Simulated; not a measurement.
**KZrN: one candidate of a structure search**

The task: take a trial cell of KZrN to zero force and stress.

Computed with an electronic-structure code (DFT PBE, scalar-relativistic, plane waves, PAW, unless a step's input says otherwise).

**1. The starting structure**

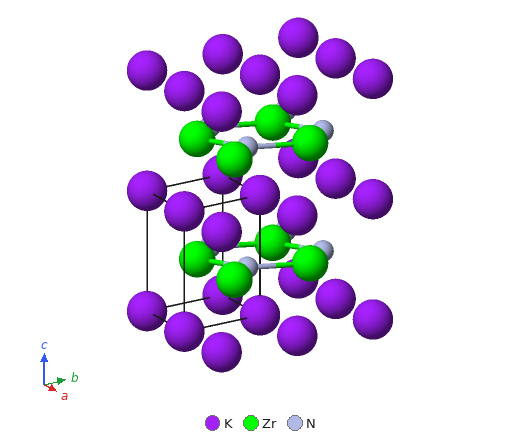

Start, viewed slightly off an axis; potassium purple, zirconium green, nitrogen light blue. 2×2×2 cells are drawn. Atoms on the faces are drawn again on the opposite ones.

As a file:

```xyz
3
Lattice="4.2629 0.0000 0.0000 -2.1315 3.6918 0.0000 0.0000 0.0000 4.5374" Properties=species:S:1:pos:R:3 pbc="T T T"
K     0.0000    0.0000    0.0000
Zr    2.1315    1.2306    2.2687
N     0.0000    2.4612    2.2687
```

Recipe of the guess: species swapped into a database cell of EuAlSi (P-6m2, No. 187), with K on the Eu sites, Zr on the Al sites and N on the Si sites. Its size is a rough estimate.

**2. A first look at the guess**

The input, input.yaml:

```yaml
crystal:
  lattice:
    - [4.2629175, 0.0, 0.0]
    - [-2.13145875, 3.69179484, 0.0]
    - [0.0, 0.0, 4.53736452]
  atoms:
    - { symbol: K, position: [0.0, 0.0, 0.0] }
    - { symbol: Zr, position: [0.66666667, 0.33333333, 0.5] }
    - { symbol: "N", position: [0.33333333, 0.66666667, 0.5] }
basis:
  ecutwfc: 420
kpoints:
  mp_grid: { grid: [6, 6, 4] }
hamiltonian:
  xc: pbe
scf:
  occupations: { method: gaussian, width: 0.1 }
  lower_state_search: "off"
output:
  forces: true
  stress: true
  eigenvalues: true
```

The run is started by

```bash
$ dft run input.yaml --threads 1 --pin off --max-ram 2560MiB --backend cpu --events-out ev --progress --plain --runs-dir out
```

Standard output, cut to the lines that bear on the results:

```text
[...]
SCF converged after 7 iterations
Free energy (F): -6104.478489 eV
[...]
E sigma→0 (E₀):  -6104.470769 eV
Entropy (-TS):   -0.015442 eV (-5.147 meV/atom)
Fermi energy:    8.045346 eV
[...]
--- Forces (eV/Å), atoms counted from 1 ---
  atom   1  K      0.00000000    -0.00000000     0.00000000
  atom   2  Zr    -0.00000000     0.00000000     0.00000000
  atom   3  N      0.00000000    -0.00000000     0.00000000
[...]
--- Stress (GPa, compression-positive) ---
      -19.289238       0.000000       0.000000
       -0.000000     -19.289238       0.000000
        0.000000       0.000000       5.165145
  P = ⅓ Tr σ = -11.1378 GPa (-111.378 kbar)
--- Band table (eV; the first three rows and the last of 21) ---
  k-point 0: bands = ["-42.2733", "-23.0800", "-20.2483", "-20.2483", "-20.2128", "-6.7350", "-6.5163", "-6.5163", "-5.3909", "4.3925", "4.3925", "5.9575", "6.1970", "8.2328", "8.7372", "8.7372", "11.4577"]
[...]
```

It took 2 s on 1 thread of Arm Neoverse V2, shared host; peak memory 0.33 GiB.

The probe gives pressure -11.1 GPa, largest force 0.00 eV/Å, gap on this mesh none (metal). A guess like this is first relaxed loosely on the coarse mesh.

**3. Rough relaxation on the coarse mesh**

input.yaml: that of step 2 with these lines changed.

```diff
@@ -22 +22,6 @@
   eigenvalues: true
+relax:
+  adjacent_minimum: "off"
+  f_tol: 0.04
+  max_steps: 70
+  cell: { stress_tol: 0.4 }
```

The run is started by

```bash
$ dft run input.yaml --threads 1 --pin off --max-ram 2560MiB --backend cpu --events-out ev --progress --plain --runs-dir out
```

Standard output:

```text
Warning: RAYON_NUM_THREADS=1 ignored (pool sized by the plan → 1); use --threads N
Engine: dft, aarch64-unknown-linux-gnu
Pseudopotentials: kind: paw
Pseudopotential: K, paw, valence charge 9, recommended cutoff 420 eV (normal), K.paw
Pseudopotential: Zr, paw, valence charge 12, recommended cutoff 420 eV (normal), Zr.paw
Pseudopotential: N, paw, valence charge 5, recommended cutoff 420 eV (normal), N.paw
Functional definition: PBE
  parameter kappa = 0.804
  parameter beta = 0.06672455060314922
  exchange = pbe_x(kappa = kappa, mu = beta*pi^2/3)
  correlation = pbe_c(beta = beta)
Crystal: 3 atoms, lattice volume = 71.408 Å³
Basis set: ecut = 420 eV, 1413 PW (Γ), exchange–correlation on 60×60×64 points (8 copies of the dense FFT grid, shifted against one another)
Bands: 17, of which v1, the nominal top of the filled ones, is band 13 counted from 1 (12 counted from 0)
Symmetry: 12 space group operations
Space group: P-6m2 (ITA 187), of the structure as read, at distance tolerance 4.1e-5 Å
k-points: 21 of 144 (time reversal used)
Non-local potential: K, projectors of the file, l = 0: 3, l = 1: 2, l = 2: 2
Non-local potential: Zr, projectors of the file, l = 0: 3, l = 1: 2, l = 2: 2, l = 3: 2
Non-local potential: N, projectors of the file, l = 0: 2, l = 1: 2, l = 2: 1
PAW form: soft (Blöchl's): semilocal exchange-correlation on the pseudo side does not see the compensation charge
PAW one-centre angular grid: K, 110 points (default); XC on 64 Gauss nodes
PAW one-centre angular grid: Zr, 590 points (default); XC on 64 Gauss nodes
PAW one-centre angular grid: N, 110 points (default); XC on 64 Gauss nodes
Initial density: superposition of atomic densities (neutral atoms: chi_scale 0, normalization atom), corrected by the library's trained network
Initial wavefunctions: pseudopotential atomic-orbital guess
Functional: x = pbe(κ = 0.804, μ = 0.2195149727645171), c = pbe(β = 0.06672455060314922)
SCF iter   1: F=—  HF=-6104.478421 eV  |F-HF|=—  |Δ(HF+E_count)|=         —  Δρ=6.09e-3  dr2=2.28e-2  ethr=1.77e-3  ⟨swp⟩=5.0  Hψ=1773  notcnv=0
preconditioner: auto → Kerker (q_TF=auto, 2.305 Å⁻¹)  [metal: Δε(μ)=0.061 eV  Ē_g=9.498 eV  σ=0.100 eV  W_gap=0.33  n_scr=20 (ndim 8)  ℏωp=17.6 eV  f_vac=0.002  D(μ)=3.12/eV (n_scr^D=22)]
SCF iter   2: F=—  HF=-6104.477327 eV  |F-HF|=—  |Δ(HF+E_count)|=   1.09e-3  Δρ=3.10e-3  dr2=5.27e-3  ethr=8.78e-5  ⟨swp⟩=1.0  Hψ=525  notcnv=0
SCF iter   3: F=—  HF=-6104.478333 eV  |F-HF|=—  |Δ(HF+E_count)|=   1.01e-3  Δρ=6.62e-4  dr2=3.23e-4  ethr=2.03e-5  ⟨swp⟩=2.0  Hψ=423  notcnv=0
SCF iter   4: F=—  HF=-6104.478482 eV  |F-HF|=—  |Δ(HF+E_count)|=   1.49e-4  Δρ=1.49e-4  dr2=2.04e-5  ethr=1.24e-6  ⟨swp⟩=2.1  Hψ=452  notcnv=0
SCF iter   5: F=—  HF=-6104.478489 eV  |F-HF|=—  |Δ(HF+E_count)|=   7.08e-6  Δρ=3.85e-5  dr2=2.18e-6  ethr=7.86e-8  ⟨swp⟩=2.5  Hψ=554  notcnv=0
SCF iter   6: F=—  HF=-6104.478489 eV  |F-HF|=—  |Δ(HF+E_count)|=   3.22e-7  Δρ=1.32e-5  dr2=2.95e-7  ethr=8.40e-9  ⟨swp⟩=1.8  Hψ=458  notcnv=0
SCF iter   7: F=-6104.478489 eV  HF=-6104.478489 eV  |F-HF|=3.49e-9  |Δ(HF+E_count)|=   1.01e-7  Δρ=3.58e-6  dr2=2.15e-8  ethr=3.85e-10  ⟨swp⟩=4.1  Hψ=1204  notcnv=0
SCF 1 converged in 7 iterations: F = -6104.478489 eV  dr2 = 2.15e-8
relax step   1: F+E_penalty+E_count = -6104.47848950 eV  Δ(F+E_penalty+E_count) = +0.000e0 eV  max|allowed force component| = 1.542e-16 eV/Å  Δτ_max = 0.0000 Å  P = -11.138 GPa  Ω = 71.408 Å³  (7 SCF iters, dr2 threshold 1.00e-7 eV, accepted)
Crystal: 3 atoms, lattice volume = 65.765 Å³
Basis set: ecut = 420 eV, 1299 PW (Γ), exchange–correlation on 60×60×64 points (8 copies of the dense FFT grid, shifted against one another)
Initial density: handed on by an earlier stage of this run
Initial wavefunctions: those handed on with the density
iter 1 solved again at ethr=2.22e-4 eV; its pass at ethr=3.10e-3 eV (dr2=5.76e-2 eV) is discarded
SCF iter   1: F=—  HF=-6105.292116 eV  |F-HF|=—  |Δ(HF+E_count)|=         —  Δρ=8.17e-3  dr2=5.74e-2  ethr=2.22e-4  ⟨swp⟩=1.0  Hψ=2430  notcnv=0
preconditioner: auto → Kerker (q_TF=auto, 2.337 Å⁻¹)  [metal: Δε(μ)=0.067 eV  Ē_g=10.013 eV  σ=0.100 eV  W_gap=0.36  n_scr=20 (ndim 8)  ℏωp=18.3 eV  f_vac=0.000  D(μ)=3.07/eV (n_scr^D=22)]
SCF iter   2: F=—  HF=-6105.282891 eV  |F-HF|=—  |Δ(HF+E_count)|=   9.23e-3  Δρ=3.62e-3  dr2=1.12e-2  ethr=2.21e-4  ⟨swp⟩=2.0  Hψ=529  notcnv=0
SCF iter   3: F=—  HF=-6105.281458 eV  |F-HF|=—  |Δ(HF+E_count)|=   1.43e-3  Δρ=1.83e-3  dr2=3.90e-3  ethr=4.29e-5  ⟨swp⟩=2.0  Hψ=425  notcnv=0
SCF iter   4: F=—  HF=-6105.280956 eV  |F-HF|=—  |Δ(HF+E_count)|=   5.03e-4  Δρ=8.90e-4  dr2=1.04e-3  ethr=1.50e-5  ⟨swp⟩=1.6  Hψ=370  notcnv=0
SCF iter   5: F=—  HF=-6105.280788 eV  |F-HF|=—  |Δ(HF+E_count)|=   1.67e-4  Δρ=2.16e-4  dr2=7.43e-5  ethr=3.99e-6  ⟨swp⟩=2.1  Hψ=414  notcnv=0
SCF iter   6: F=—  HF=-6105.280785 eV  |F-HF|=—  |Δ(HF+E_count)|=   3.54e-6  Δρ=3.79e-5  dr2=1.81e-6  ethr=2.86e-7  ⟨swp⟩=2.0  Hψ=439  notcnv=0
SCF iter   7: F=-6105.280786 eV  HF=-6105.280785 eV  |F-HF|=5.58e-8  |Δ(HF+E_count)|=   8.55e-7  Δρ=9.74e-6  dr2=1.21e-7  ethr=1.15e-9  ⟨swp⟩=5.7  Hψ=1668  notcnv=0
SCF 2 converged in 7 iterations: F = -6105.280786 eV  dr2 = 1.21e-7
relax step   2: F+E_penalty+E_count = -6105.28078552 eV  Δ(F+E_penalty+E_count) = -8.023e-1 eV  max|allowed force component| = 1.850e-16 eV/Å  Δτ_max = 0.0000 Å  P = -7.188 GPa  Ω = 65.765 Å³  energy of the carried Pulay correction = +5.002e-3 eV  (7 SCF iters, dr2 threshold 3.00e-7 eV, accepted)
Crystal: 3 atoms, lattice volume = 61.411 Å³
Basis set: ecut = 420 eV, 1193 PW (Γ), exchange–correlation on 60×60×64 points (8 copies of the dense FFT grid, shifted against one another)
iter 1 solved again at ethr=3.69e-4 eV; its pass at ethr=3.10e-3 eV (dr2=9.61e-2 eV) is discarded
SCF iter   1: F=—  HF=-6105.900224 eV  |F-HF|=—  |Δ(HF+E_count)|=         —  Δρ=1.12e-2  dr2=9.58e-2  ethr=3.69e-4  ⟨swp⟩=1.0  Hψ=2453  notcnv=0
preconditioner: auto → Kerker (q_TF=auto, 2.364 Å⁻¹)  [metal: Δε(μ)=0.041 eV  Ē_g=10.548 eV  σ=0.100 eV  W_gap=0.22  n_scr=20 (ndim 8)  ℏωp=19.0 eV  f_vac=0.000  D(μ)=3.10/eV (n_scr^D=22)]
SCF iter   2: F=—  HF=-6105.883199 eV  |F-HF|=—  |Δ(HF+E_count)|=   1.70e-2  Δρ=4.21e-3  dr2=1.43e-2  ethr=3.68e-4  ⟨swp⟩=2.0  Hψ=528  notcnv=0
SCF iter   3: F=—  HF=-6105.881198 eV  |F-HF|=—  |Δ(HF+E_count)|=   2.00e-3  Δρ=2.20e-3  dr2=5.13e-3  ethr=5.50e-5  ⟨swp⟩=1.7  Hψ=441  notcnv=0
SCF iter   4: F=—  HF=-6105.880301 eV  |F-HF|=—  |Δ(HF+E_count)|=   8.97e-4  Δρ=5.49e-4  dr2=2.55e-4  ethr=1.97e-5  ⟨swp⟩=2.0  Hψ=439  notcnv=0
SCF iter   5: F=—  HF=-6105.880283 eV  |F-HF|=—  |Δ(HF+E_count)|=   1.76e-5  Δρ=1.55e-4  dr2=2.07e-5  ethr=9.81e-7  ⟨swp⟩=2.4  Hψ=480  notcnv=0
SCF iter   6: F=—  HF=-6105.880292 eV  |F-HF|=—  |Δ(HF+E_count)|=   9.00e-6  Δρ=5.37e-5  dr2=2.53e-6  ethr=7.94e-8  ⟨swp⟩=2.0  Hψ=459  notcnv=0
SCF iter   7: F=-6105.880293 eV  HF=-6105.880293 eV  |F-HF|=8.39e-8  |Δ(HF+E_count)|=   7.47e-7  Δρ=1.32e-5  dr2=1.61e-7  ethr=1.15e-9  ⟨swp⟩=3.4  Hψ=1482  notcnv=0
SCF 3 converged in 7 iterations: F = -6105.880293 eV  dr2 = 1.61e-7
relax step   3: F+E_penalty+E_count = -6105.88029306 eV  Δ(F+E_penalty+E_count) = -5.995e-1 eV  max|allowed force component| = 1.727e-16 eV/Å  Δτ_max = 0.0000 Å  P = -0.488 GPa  Ω = 61.411 Å³  energy of the carried Pulay correction = +9.219e-3 eV  (7 SCF iters, dr2 threshold 3.00e-7 eV, accepted)
[... from here on, the SCF cycles and remarks between the steps are left out ...]
relax step   4: F+E_penalty+E_count = -6106.16010254 eV  Δ(F+E_penalty+E_count) = -2.798e-1 eV  max|allowed force component| = 1.357e-16 eV/Å  Δτ_max = 0.0000 Å  P = +2.723 GPa  Ω = 61.134 Å³  energy of the carried Pulay correction = +9.650e-3 eV  (6 SCF iters, dr2 threshold 3.00e-7 eV, accepted)
relax step   5: F+E_penalty+E_count = -6106.37454672 eV  Δ(F+E_penalty+E_count) = -2.144e-1 eV  max|allowed force component| = 5.366e-16 eV/Å  Δτ_max = 0.0000 Å  P = +2.965 GPa  Ω = 62.664 Å³  energy of the carried Pulay correction = +8.342e-3 eV  (6 SCF iters, dr2 threshold 3.00e-7 eV, accepted)
relax step   6: F+E_penalty+E_count = -6106.55928565 eV  Δ(F+E_penalty+E_count) = -1.847e-1 eV  max|allowed force component| = 8.018e-17 eV/Å  Δτ_max = 0.0000 Å  P = +2.791 GPa  Ω = 64.423 Å³  energy of the carried Pulay correction = +6.863e-3 eV  (6 SCF iters, dr2 threshold 3.00e-7 eV, accepted)
relax step   7: F+E_penalty+E_count = -6106.68950576 eV  Δ(F+E_penalty+E_count) = -1.302e-1 eV  max|allowed force component| = 1.357e-16 eV/Å  Δτ_max = 0.0000 Å  P = +1.396 GPa  Ω = 66.753 Å³  energy of the carried Pulay correction = +4.917e-3 eV  (6 SCF iters, dr2 threshold 3.00e-7 eV, accepted)
relax step   8: F+E_penalty+E_count = -6106.75767806 eV  Δ(F+E_penalty+E_count) = -6.817e-2 eV  max|allowed force component| = 2.837e-16 eV/Å  Δτ_max = 0.0000 Å  P = +0.313 GPa  Ω = 68.816 Å³  energy of the carried Pulay correction = +3.278e-3 eV  (7 SCF iters, dr2 threshold 3.00e-7 eV, accepted)
relax step   9: F+E_penalty+E_count = -6106.76580515 eV  Δ(F+E_penalty+E_count) = -8.127e-3 eV  max|allowed force component| = 5.397e-16 eV/Å  Δτ_max = 0.0000 Å  P = +0.012 GPa  Ω = 69.613 Å³  energy of the carried Pulay correction = +2.677e-3 eV  (6 SCF iters, dr2 threshold 3.00e-7 eV, accepted)
relax step  10: F+E_penalty+E_count = -6106.92175267 eV  Δ(F+E_penalty+E_count) = -1.559e-1 eV  max|allowed force component| = 5.397e-16 eV/Å  Δτ_max = 0.0000 Å  P = +1.857 GPa  Ω = 69.613 Å³  stress off target by 5.14e0 GPa  SCF on the basis re-selected at this cell (its energy is not comparable with the rows above)  (8 SCF iters)
relax step  11: F+E_penalty+E_count = -6106.98527618 eV  Δ(F+E_penalty+E_count) = -6.352e-2 eV  max|allowed force component| = 3.084e-16 eV/Å  Δτ_max = 0.0000 Å  P = +0.887 GPa  Ω = 72.142 Å³  energy of the carried Pulay correction = -2.065e-3 eV  (6 SCF iters, dr2 threshold 3.00e-7 eV, accepted)
relax step  12: F+E_penalty+E_count = -6107.01529902 eV  Δ(F+E_penalty+E_count) = -3.002e-2 eV  max|allowed force component| = 1.573e-16 eV/Å  Δτ_max = 0.0000 Å  P = +0.674 GPa  Ω = 74.176 Å³  energy of the carried Pulay correction = -3.648e-3 eV  (6 SCF iters, dr2 threshold 3.00e-7 eV, accepted)
relax step  13: F+E_penalty+E_count = -6107.02154478 eV  Δ(F+E_penalty+E_count) = -6.246e-3 eV  max|allowed force component| = 2.837e-16 eV/Å  Δτ_max = 0.0000 Å  P = -0.143 GPa  Ω = 76.484 Å³  energy of the carried Pulay correction = -5.420e-3 eV  (7 SCF iters, dr2 threshold 3.00e-7 eV, accepted)
relax step  14: F+E_penalty+E_count = -6107.03551006 eV  Δ(F+E_penalty+E_count) = -1.397e-2 eV  max|allowed force component| = 2.344e-16 eV/Å  Δτ_max = 0.0000 Å  P = +0.078 GPa  Ω = 76.484 Å³  stress off target by 4.67e-1 GPa  SCF on the basis re-selected at this cell (its energy is not comparable with the rows above)  (6 SCF iters)
relax step  15: F+E_penalty+E_count = -6107.03650947 eV  Δ(F+E_penalty+E_count) = -9.994e-4 eV  max|allowed force component| = 2.405e-16 eV/Å  Δτ_max = 0.0000 Å  P = +0.026 GPa  Ω = 77.233 Å³  energy of the carried Pulay correction = -5.711e-4 eV  (6 SCF iters, dr2 threshold 3.00e-7 eV, accepted)
Basis set: ecut = 420 eV, 1499 PW (Γ), exchange–correlation on 50×50×96 points (8 copies of the dense FFT grid, shifted against one another)
iter 1 solved again at ethr=7.89e-8 eV; its pass at ethr=3.10e-3 eV (dr2=2.05e-5 eV) is discarded
SCF iter   1: F=—  HF=-6107.037016 eV  |F-HF|=—  |Δ(HF+E_count)|=         —  Δρ=3.44e-5  dr2=1.28e-7  ethr=7.89e-8  ⟨swp⟩=3.0  Hψ=2879  notcnv=0
preconditioner: auto → Kerker (q_TF=auto, 2.276 Å⁻¹)  [metal: Δε(μ)=0.022 eV  Ē_g=10.799 eV  σ=0.100 eV  W_gap=0.12  n_scr=22 (ndim 8)  ℏωp=16.9 eV  f_vac=0.000  D(μ)=2.36/eV (n_scr^D=22)]
SCF iter   2: F=—  HF=-6107.037018 eV  |F-HF|=—  |Δ(HF+E_count)|=   1.22e-6  Δρ=1.80e-5  dr2=4.76e-8  ethr=4.92e-10  ⟨swp⟩=2.0  Hψ=634  notcnv=0
SCF iter   3: F=—  HF=-6107.037018 eV  |F-HF|=—  |Δ(HF+E_count)|=   7.23e-7  Δρ=5.66e-6  dr2=1.43e-8  ethr=1.83e-10  ⟨swp⟩=2.0  Hψ=465  notcnv=0
SCF iter   4: F=-6107.037018 eV  HF=-6107.037018 eV  |F-HF|=1.59e-9  |Δ(HF+E_count)|=   3.86e-8  Δρ=1.14e-6  dr2=1.25e-9  ethr=7.38e-12  ⟨swp⟩=2.4  Hψ=1195  notcnv=0
SCF 16 converged in 4 iterations: F = -6107.037018 eV  dr2 = 1.25e-9
relax step  16: F+E_penalty+E_count = -6107.03701841 eV  Δ(F+E_penalty+E_count) = -5.089e-4 eV  max|allowed force component| = 1.449e-16 eV/Å  Δτ_max = 0.0000 Å  P = +0.027 GPa  Ω = 77.233 Å³  stress off target by 9.80e-2 GPa  SCF on the basis re-selected at this cell (its energy is not comparable with the rows above)  (4 SCF iters)
basis re-selected at this cell: Δ(F+E_penalty+E_count) = -5.089e-4 eV, ΔP = +0.002 GPa vs the last step (what re-selecting the basis moved, of the pressure what is left beyond the Pulay correction that the steps carried, after the strain that the cell walked since its last selection, with what the two solves' SCF thresholds leave and, on support functions, any second-order correction that the steps lacked; it is no measure of the basis error at this ecutwfc). The dense FFT grid was sized anew with the basis: this SCF ran on 25×25×48 points, the steps before it on 25×25×45, so part of this shift can come from that change (see relax.cell in the input reference). This SCF's stress stands 9.80e-2 GPa from its target on what of the cell is left free (relax.cell.stress_tol is 4.00e-1 GPa) and its largest allowed force component is 1.45e-16 eV/Å (relax.f_tol is 4.00e-2 eV/Å): within both
SCF converged after 4 iterations
Free energy (F): -6107.037018 eV
Harris-Foulkes:  -6107.037018 eV  (|F-HF|=1.59e-9)
Internal energy: -6107.025219 eV  (E = F + TS)
E sigma→0 (E₀):  -6107.031119 eV
Entropy (-TS):   -0.011799 eV (-3.933 meV/atom)
Fermi energy:    7.432969 eV
--- Per-component energies (eV) ---
  E_band       = -276.752954
  E_kinetic    = 715.525570
  E_local      = -1925.190691  (includes V_loc(G=0)·N_el)
  E_nonlocal   = 138.143580
  E_hartree    = 676.573870
  E_xc         = -355.891012
  E_vxc        = -430.744297  (∫ρ·V_xc dr)
  E_paw        = -3862.555568  (= ΣΔE_a)
  E_vpaw       = -127.634574  (= ΣTr[D̂ρ^β])
  E_aug_tail   = 0.000114  (compensation charges beyond the density's cutoff)
  E_ewald      = -1493.631083
  E_smearing   = -0.011799  (= −TS)
  E_closure    = 0.000000  (closes the sum)
  Σ components = -6107.037018   (vs F -6107.037018, Δ=0.00e0)
--- Forces (eV/Å), atoms counted from 1 ---
  atom   1  K      0.00000000    -0.00000000     0.00000000
  atom   2  Zr    -0.00000000     0.00000000     0.00000000
  atom   3  N     -0.00000000    -0.00000000     0.00000000
  max |Σ_I F_I| component: 2.31e-16 eV/Å
--- Stress (GPa, compression-positive) ---
       -0.008206       0.000000       0.000000
        0.000000      -0.008206       0.000000
        0.000000       0.000000       0.098010
  P = ⅓ Tr σ = 0.0272 GPa (0.272 kbar)
--- Band table (eV; the first three rows and the last of 21) ---
  k-point 0: bands = ["-41.8150", "-24.4211", "-19.8883", "-19.7991", "-19.7991", "-7.8744", "-7.6941", "-7.6941", "-6.9810", "2.6731", "2.6731", "4.2815", "4.9738", "9.1591", "9.5796", "9.5796", "10.1184"]
  k-point 1: bands = ["-41.8150", "-24.4212", "-19.8880", "-19.7991", "-19.7991", "-7.8876", "-7.6941", "-7.6941", "-6.9662", "2.6726", "2.6726", "4.0126", "5.5604", "8.1394", "9.5697", "9.5697", "10.0884"]
  k-point 2: bands = ["-41.8150", "-24.4212", "-19.8877", "-19.7991", "-19.7991", "-7.9004", "-7.6941", "-7.6941", "-6.9518", "2.6720", "2.6720", "3.8588", "6.4079", "7.0580", "9.5599", "9.5599", "10.1668"]
  k-point 20: bands = ["-41.7855", "-24.3453", "-20.1606", "-20.0038", "-19.8468", "-8.0764", "-8.0724", "-7.7623", "-5.9064", "3.5549", "3.6961", "4.8866", "7.3163", "7.4013", "7.7683", "9.5363", "10.6444"]
--- Relaxed structure (13 steps of the walk, 13 accepted, 3 SCFs on fresh bases) ---
  F+E_penalty+E_count = -6107.03701841 eV   max|allowed force component| = 1.449e-16 eV/Å   (the final SCF, on the basis selected at the relaxed cell)
  cell:  # Å, volume = 77.2334 Å³
    - [3.638522954653615, -2.0255911914223432e-33, 0.0]
    - [-1.8192614773268074, 3.1510533109828454, 0.0]
    - [0.0, 0.0, 6.736345764575915]
  atoms:
    - { symbol: K, position: [2.2926548546471534e-33, 1.646185444047815e-33, 0.0] }
    - { symbol: Zr, position: [0.6666666666666665, 0.3333333333333333, 0.5] }
    - { symbol: N, position: [0.3333333333333333, 0.6666666666666666, 0.5] }
```

It took 41 s on 1 thread of Arm Neoverse V2, shared host; peak memory 0.35 GiB.

Relaxation path:

```csv
step,energy from step 1 (eV/cell),largest force component (eV/Å),pressure (GPa),volume (Å³)
1,0.0000,0.0000,-11.14,71.41
2,-0.8023,0.0000,-7.19,65.76
3,-1.4018,0.0000,-0.49,61.41
4,-1.6816,0.0000,2.72,61.13
5,-1.8961,0.0000,2.96,62.66
6,-2.0808,0.0000,2.79,64.42
7,-2.2110,0.0000,1.40,66.75
8,-2.2792,0.0000,0.31,68.82
9,-2.2873,0.0000,0.01,69.61
10,-2.4433,0.0000,1.86,69.61
11,-2.5068,0.0000,0.89,72.14
12,-2.5368,0.0000,0.67,74.18
13,-2.5431,0.0000,-0.14,76.48
14,-2.5570,0.0000,0.08,76.48
15,-2.5580,0.0000,0.03,77.23
16,-2.5585,0.0000,0.03,77.23
```

Step 1 is the start. Steps 10, 14, 16 each repeat the geometry before them on a plane-wave basis chosen anew, so the energy can jump there without any move.

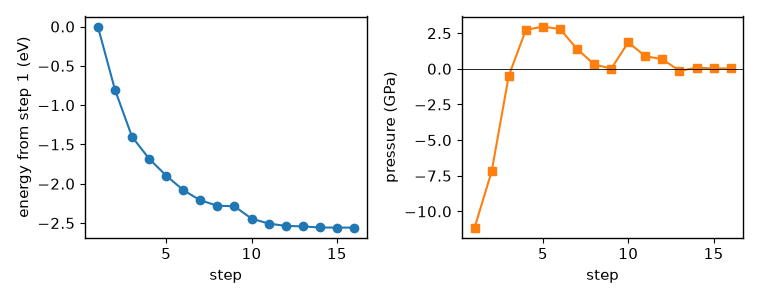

Energy and pressure along the relaxation.

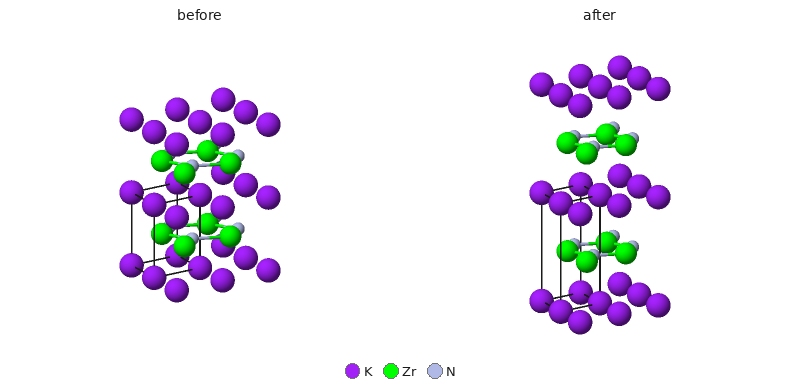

The structure before (left) and after (right) the relaxation, drawn at the same scale.

|  | before | after | change |
| --- | --- | --- | --- |
| a (Å) | 4.263 | 3.639 | -14.6 % |
| b (Å) | 4.263 | 3.639 | -14.6 % |
| c (Å) | 4.537 | 6.736 | +48.5 % |
| volume (Å³/atom) | 23.80 | 25.74 | +8.2 % |
| shortest distance (Å) | 2.461 | 2.101 | -14.6 % |
| space group (0.01 Å) | P-6m2 | P-6m2 | same |

Forces and stress were held to the start's 12 operations: a distortion of lower symmetry was not tested.

(Continued in part 2 of 2.)
